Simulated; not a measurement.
# Charge states of O_i in ZnP₂O₆

An O interstitial, placed in a void with 5 neighbours (O_i) in ZnP₂O₆ (C2/c), in a supercell of 72 atoms. The energies are LDA results of an electronic-structure code, at geometries from PBEsol. Formation energies are given with chemical potentials of the pure elements. For O this is the O-rich limit, where the defect costs the least; other conditions shift all charge states alike. The solid line is the lowest formation energy, dotted lines continue each charge state, and the slope is the charge.

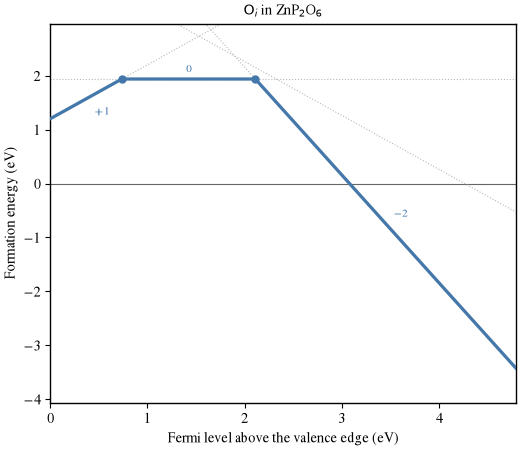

As the Fermi level rises through the gap, the lowest state goes +1 → 0 → −2. The transition levels are ε(+1/0) = 0.74 eV and ε(0/−2) = 2.11 eV, counted from the valence edge. −1 is never the lowest state: the defect goes from 0 straight to −2, which is called negative-U behaviour. The formation energy is negative above about 3.1 eV; the crystal would take up the defect until the Fermi level leaves that range.

Charge states from +1 to −2 were run. Only this site was run; in some charge states another one may be lower. The corrections for finite cell size reach 0.38 eV. The gap of 4.79 eV is that of LDA, which is as a rule too small; with a hybrid functional levels can move by an eV or more too. The host's structure is taken as given; whether ZnP₂O₆ has it at room conditions isn't tested.

Unless a measurement is named, the values are calculated.

Wall times in the study that this comes from, which may hold more runs than are used here, all on 4 threads of Intel Xeon 6975P-C (Granite Rapids), shared host:

| run | level | formula | atoms | charge | k-mesh | cutoff | wall time |
| --- | --- | --- | --- | --- | --- | --- | --- |
| SCF | LDA | Zn8P16O49 | 73 | -2 | 1×1×1 | 420 eV | 13 s |
| SCF and fields at the nuclei | LDA, spin-polarised | Zn8P16O49 | 73 | -2 | 1×1×1 | 420 eV | 28 s |
| SCF and fields at the nuclei | LDA, spin-polarised | Zn8P16O49 | 73 | -1 | 1×1×1 | 420 eV | 28 s |
| SCF | LDA | Zn8P16O49 | 73 | 0 | 1×1×1 | 420 eV | 11 s |
| SCF and fields at the nuclei | LDA, spin-polarised | Zn8P16O49 | 73 | 0 | 1×1×1 | 420 eV | 28 s |
| SCF and fields at the nuclei | LDA, spin-polarised | Zn8P16O49 | 73 | +1 | 1×1×1 | 420 eV | 32 s |
| SCF | LDA | ZnP2O6 | 36 | 0 | 1×1×2 | 420 eV | 2.8 s |
| SCF and bands | LDA | ZnP2O6 | 18 | 0 | 5×5×6 | 420 eV | 26 s |
| place-levels (post-processing) | LDA | Zn8P16O49 | 73 | 0 | – | – | 0.32 s |

Each time is that of one step. Some steps read the files of earlier runs, which need not all be listed here.
